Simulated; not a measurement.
# Migration path: V_O in LaInO₃

An O vacancy in LaInO₃ (Pnma), in a supercell of 40 atoms. A path for an O atom between two relaxed sites was found by the nudged elastic band method with five images, the highest of which climbs to the saddle (LDA). Points are images; the line only guides the eye.

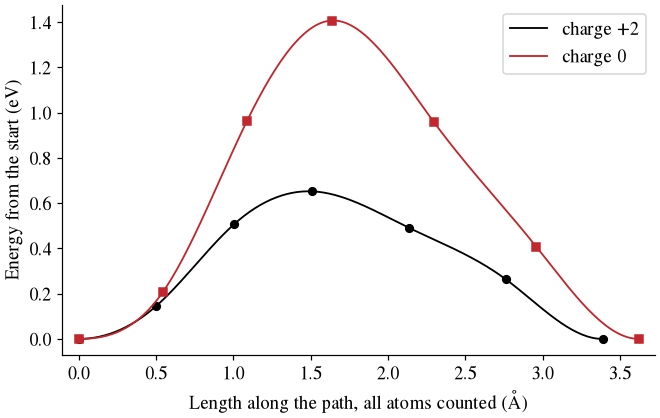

The hop is easiest in charge state +2 and hardest in 0. The barrier in charge state +2 is 0.65 eV, the same both ways to within 0.01 eV. At the highest image the moving O atom is 2.03 Å from its nearest neighbour, an In atom, against 2.11 Å at the start. The barrier in charge state 0 is 1.41 eV, the same both ways to within 0.01 eV. With an assumed attempt frequency of 10¹³ per second, that means about 3.3 × 10⁷ hops per second at 600 K in charge state +2. Charged cells stand in a uniform background.

Unless a measurement is named, the values are calculated.

Measured cost of the runs behind these results (nudged elastic band, LDA, La8In8O23, 39 atoms, k-mesh 1×1×1, cutoff 420 eV), all on 4 threads of Intel Xeon Platinum 8259CL at 2.50GHz (Skylake/Cascade Lake), shared host:

| charge | wall time |
| --- | --- |
| +2 | 2 min |
| 0 | 2.3 min |
